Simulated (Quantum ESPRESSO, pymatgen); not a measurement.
# The cell of Li₂O by seven functionals, against the measured one

Li₂O (space group Fm3̄m, No. 225), with a = 4.620 Å, as measured (doi:10.1007/s10947-010-0157-1). The cell and the atoms were relaxed at zero pressure with seven functionals in Quantum ESPRESSO.

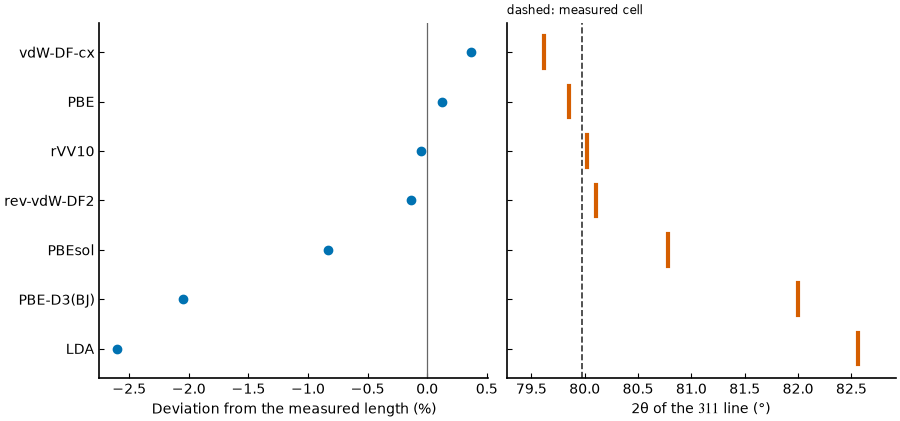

rVV10 comes closest to the measured volume (−0.2 %); LDA gives the smallest cell (−7.6 %) and vdW-DF-cx the largest (+1.1 %). LDA, PBEsol and PBE follow in their usual order: LDA binds most strongly, PBE least. The dispersion correction in PBE-D3(BJ) makes the cell's volume 6.4 % smaller than with PBE alone. In a powder pattern that matters: with Co Kα radiation (1.7903 Å) the (311) line stands at 79.97° for the measured cell and between 79.62° and 82.56° for the computed ones, a smaller cell giving the larger angle. The computed cells leave out thermal expansion and zero-point motion, which usually make a real cell slightly larger; the temperature of the measurement isn't recorded.

| functional | a (Å) | volume (%) |
| --- | --- | --- |
| measured | 4.620 |  |
| LDA | 4.500 | −7.6 |
| PBE-D3(BJ) | 4.525 | −6.0 |
| PBEsol | 4.582 | −2.5 |
| rev-vdW-DF2 | 4.614 | −0.4 |
| rVV10 | 4.618 | −0.2 |
| PBE | 4.626 | +0.4 |
| vdW-DF-cx | 4.637 | +1.1 |

What the underlying runs cost (Li2O), on shared hosts:

| program | run | level | atoms | k-mesh | cutoff | hardware | wall time |
| --- | --- | --- | --- | --- | --- | --- | --- |
| pymatgen | X-ray powder pattern | – | – | – | – | 4 threads of Arm Neoverse V1 | 2.7 s |
| Quantum ESPRESSO's pw.x | cell relaxation | PBE | 3 | 10×10×10 | 544.2 eV | 4 MPI ranks of Arm Neoverse V1 | 7.6 s |
| Quantum ESPRESSO's pw.x | cell relaxation | PBEsol | 3 | 10×10×10 | 544.2 eV | 4 MPI ranks of Arm Neoverse V1 | 7.5 s |
| Quantum ESPRESSO's pw.x | cell relaxation | LDA | 3 | 10×10×10 | 544.2 eV | 4 MPI ranks of Arm Neoverse V1 | 7.4 s |
| Quantum ESPRESSO's pw.x | cell relaxation | PBE-D3(BJ) | 3 | 10×10×10 | 544.2 eV | 4 MPI ranks of Arm Neoverse V1 | 7.6 s |
| Quantum ESPRESSO's pw.x | cell relaxation | vdW-DF-cx | 3 | 10×10×10 | 544.2 eV | 4 MPI ranks of Arm Neoverse V1 | 27 s |
| Quantum ESPRESSO's pw.x | cell relaxation | rVV10 | 3 | 10×10×10 | 544.2 eV | 4 MPI ranks of Arm Neoverse V1 | 12 s |
| Quantum ESPRESSO's pw.x | cell relaxation | rev-vdW-DF2 | 3 | 10×10×10 | 544.2 eV | 4 MPI ranks of Arm Neoverse V1 | 25 s |

[This study's Quantum ESPRESSO runs used version 7.5.]
